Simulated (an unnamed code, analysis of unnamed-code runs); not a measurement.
# [AlO4]0 centre in alpha-quartz: hyperfine coupling against experiment, part 2 of 2

How near does this set-up come to the measured hyperfine coupling? Subject: [AlO4]0 centre in alpha-quartz. Set-up: PBE, 216-site cell, PBE lattice, 420 eV, k: the zone centre alone, started with the impurity moved along one bond. The model is a cell of 216 host atoms with 1 Si taken out and 1 Al put in. The isotropic coupling follows from the spin density at the nucleus, the nuclear g-factor and the total spin. A larger cell tests how far the defect's images disturb the number.

unnamed code; PBE, 216-site cell, PBE lattice, 420 eV, k: the zone centre alone, started with the impurity moved along one bond.

So far: The structure; Relaxation, charge 0.

**2. Relaxation, charge 0 (continued)**

Level of this step: plane-wave PAW DFT, PBE; relaxation of all atoms of a defect supercell (unnamed code).

Step by step:

```csv
step,energy less that of the first step (eV),largest force component (eV/Å)
1,0.0000,4.7325
2,-0.8813,2.6080
3,-1.4960,0.1659
4,-1.4966,0.2571
5,-1.5046,0.1185
6,-1.5105,0.0273
7,-1.5108,0.0073
```

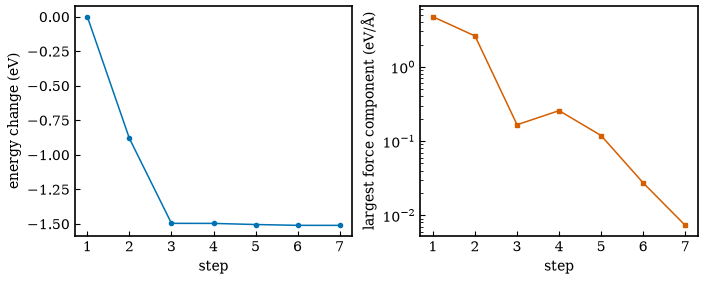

Energy and largest force along the relaxation.

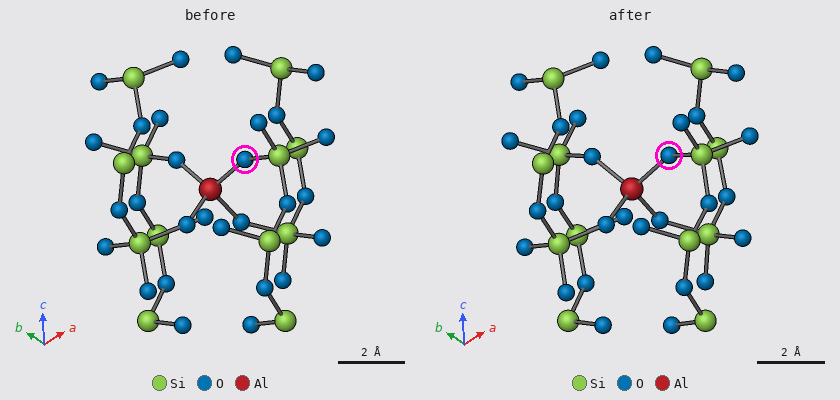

Before and after: the atoms that start within 5 Å of the centre. O143, which moves most, is ringed if it is among them.

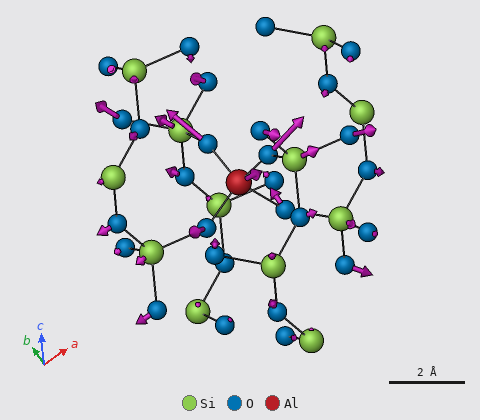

Displacements in the relaxation from the typed sites near the centre, exaggerated; the longest in the cell stands for 0.18 Å.

The atoms that moved most (Å, from the sites as typed, ahead of the random displacement):

```csv
atom,dx,dy,dz,length
O143,-0.051,0.168,0.010,0.175
O84,0.168,0.031,0.007,0.171
O86,0.114,-0.025,0.078,0.141
O133,-0.081,0.084,-0.066,0.134
O26,0.014,0.002,-0.110,0.111
O195,0.064,-0.040,0.069,0.103
O46,-0.073,0.038,-0.061,0.102
Si76,0.086,-0.014,0.033,0.093
```

Neighbours of Al185 at the end:

```csv
atom,distance (Å)
O143,1.742
O84,1.742
O26,1.747
O193,1.748
Si127,3.174
Si76,3.181
Si129,3.191
Si74,3.195
```

Read from the output:

| Property | Result |
| --- | --- |
| free energy | -127632.5739 eV |
| smearing term TS | 0.001203 eV |
| total moment | 1 μB |
| integral of the absolute spin density | 1.106 μB |
| spin contamination | 0.001289 |

The relaxation ends 7.0 meV an atom lower than the displaced start, with a largest force component of 0.0073 eV/Å.

**3. Contact spin densities**

The relaxed structure is kept, and the final numbers are taken at the final level and k-points.

This step: plane-wave PAW DFT, PBE; single point of a defect supercell.

The input, point/input.yaml:

```yaml
crystal:
  lattice:
    - [-5.01833842, 8.69201712, 11.01794798]
    - [10.03667685, 0.0, 11.01794798]
    - [7.52750764, 13.03802568, 0.0]
  atoms:
    - { symbol: Si, position: [0.04757346, 0.285708796, 0.300976628] }
    - { symbol: Si, position: [0.297124829, 0.035923101, 0.13514456] }
[... 23 atom lines left out ...]
    - { symbol: O, position: [0.403294276, 0.483768999, 0.483313212] }
[... 47 atom lines left out ...]
    - { symbol: Si, position: [0.294491887, 0.535249495, 0.468355922] }
[... 1 atom line left out ...]
    - { symbol: Si, position: [0.44923158, 0.720392647, 0.524912991] }
[... 5 atom lines left out ...]
    - { symbol: O, position: [0.466388072, 0.765699898, 0.407332893] }
[... 1 atom line left out ...]
    - { symbol: O, position: [0.460679542, 0.603669597, 0.557115375] }
[... 42 atom lines left out ...]
    - { symbol: Si, position: [0.55128812, 0.280411934, 0.637714217] }
[... 1 atom line left out ...]
    - { symbol: Si, position: [0.704959165, 0.4645706, 0.354581235] }
[... 7 atom lines left out ...]
    - { symbol: O, position: [0.719151787, 0.346113506, 0.382310542] }
[... 3 atom lines left out ...]
    - { symbol: O, position: [0.533582563, 0.235909911, 0.561399605] }
[... 1 atom line left out ...]
    - { symbol: O, position: [0.53990205, 0.397109041, 0.600175866] }
[... 41 atom lines left out ...]
    - { symbol: Al, position: [0.500044056, 0.500087713, 0.512435895] }
[... 7 atom lines left out ...]
    - { symbol: O, position: [0.595818222, 0.516246821, 0.406907018] }
[... 22 atom lines left out ...]
    - { symbol: O, position: [0.780974568, 0.653441684, 0.75900683] }
basis:
  ecutwfc: 420
  xc_grid: 2
hamiltonian:
  xc: pbe
kpoints:
  mp_grid: { grid: [1, 1, 1] }
magnetization:
  spin_polarized: true
  initial_magnetization: 1
  spin_locking: { lock_magnetization: hard }
scf:
  occupations: { method: fermi_dirac, width: 0.01 }
  max_iter: 120
output:
  forces: true
  efg: {}
  eigenvalues: true
checkpoint:
  read: "../relax.run"
```

On the command line:

```
dft run input.yaml --threads 4 --pin off --max-ram 14131MiB --backend cpu --events-out ev --progress --plain --runs-dir out
```

Numbers of over 12 decimals in the logs are rounded to 6 here.

The program printed:

```text
[...]
Crystal: 216 atoms, lattice volume = 2883.583 Å³
Basis set: ecut = 420 eV, 56325 PW (Γ), exchange–correlation on 200×200×216 points (8 copies of the dense FFT grid, shifted against one another)
Bands: 792, of which v1, the nominal top of the filled ones, is band 576 counted from 1 (575 counted from 0)
Symmetry: 1 space group operations
[...]
k-points: 1
[...]
Stability of the state it starts from, as read at its close in the collinear treatment: not read negative (Ritz values of 1 − χ₀K, real part plus size of imaginary part, from 1.0 to 1.1, by its mixing steps under no symmetry); [...]
Starting moments: Σ|m| = 1 μB on 216 of 216 sites; this step starts from the density that it was given
[...]
atom 127  Si V_zz =    -1.388063   η = 0.7730   by run symmetry: allowed
[...]
atom 129  Si V_zz =    -1.458805   η = 0.3757   by run symmetry: allowed
[...]
atom 141  O  V_zz =    +9.707362   η = 0.1931   by run symmetry: allowed
[...]
atom 143  O  V_zz =    +5.348109   η = 0.9448   by run symmetry: allowed
[...]
atom 185  Al V_zz =    -0.643025   η = 0.6817   by run symmetry: allowed
[...]
atom 193  O  V_zz =    -6.478472   η = 0.5171   by run symmetry: allowed
[...]
--- Band table (eV) ---
[...]
[key lines of the parts left out:]
SCF converged after 3 iterations
Magnetization: 1.0000 μB (576.0000 up, 575.0000 down)
Free energy (F): -127632.573909 eV
Fermi energy:    2.152308 (↑ 4.853701, ↓ 2.152306) eV
```

It took 2.3 min on 4 threads of Arm Neoverse V1, shared host; peak memory 8.8 GiB; 9.1 min of CPU time.

Numbers from this step:

- free energy: -127632.5739 eV
- smearing term TS: 0.001203 eV
- total moment: 1.000 μB
- integral of the absolute spin density: 1.106 μB
- spin contamination: 0.001289

The largest moments in the atoms' spheres: O26 0.14, O193 0.14, O84 0.11, O143 0.10, O142 0.03, O81 0.03 μB.

Isotropic hyperfine couplings from the contact spin densities (Fermi contact term with core polarisation, no dipolar part), the largest:

```csv
atom,isotope,distance from the centre (Å),contact spin density (e/Å³),A (MHz)
Al185,27Al,0.07,-0.121,-20.9
Si129,29Si,3.16,-0.0708,9.3
Si74,29Si,3.16,-0.0705,9.3
O26,17O,1.71,0.0906,-8.1
O193,17O,1.71,0.0886,-8.0
Si76,29Si,3.21,-0.0601,7.9
Si127,29Si,3.20,-0.0575,7.6
O84,17O,1.78,0.0624,-5.6
O143,17O,1.78,0.0589,-5.3
O34,17O,4.29,0.0302,-2.7
```

**4. Summary of results**

* 17O that bears the hole, isotropic: -8.0 MHz
* 27Al, isotropic: -20.9 MHz
* integral of the absolute spin density: 1.11 μB
* time of the whole chain: 37 min on 4 threads

In words: 17O that bears the hole, isotropic: computed -8.0 MHz, measured -72.86 MHz; 64.9 MHz (89 %) smaller in size than the measurement. 27Al, isotropic: computed -20.9 MHz, measured -16.25 MHz; 4.7 MHz (29 %) larger in size than the measurement. The spin is not held on one site here (at most 0.14 μB on an atom), so the state computed is not the localised centre that was measured. Semilocal functionals spread the hole over several oxygen atoms through their self-interaction error; enough exact exchange holds it on one. Only the isotropic (Fermi contact) part is computed, with core polarisation; no vibrational averaging.

[Logs are printed without paths, hosts, clocks, repeated set-up lines and the standing remarks that a program may print on its own settings, such as how far it seeks lower states.]

[Hosts, paths, dates, database ids (printed as entryN), source tags and the programs' standing remarks are cut or masked in the printed files.]

[For some hosts the program warned that the k-mesh of the response run may be too coarse for force constants and the static dielectric constant; such warnings are not shown here.]
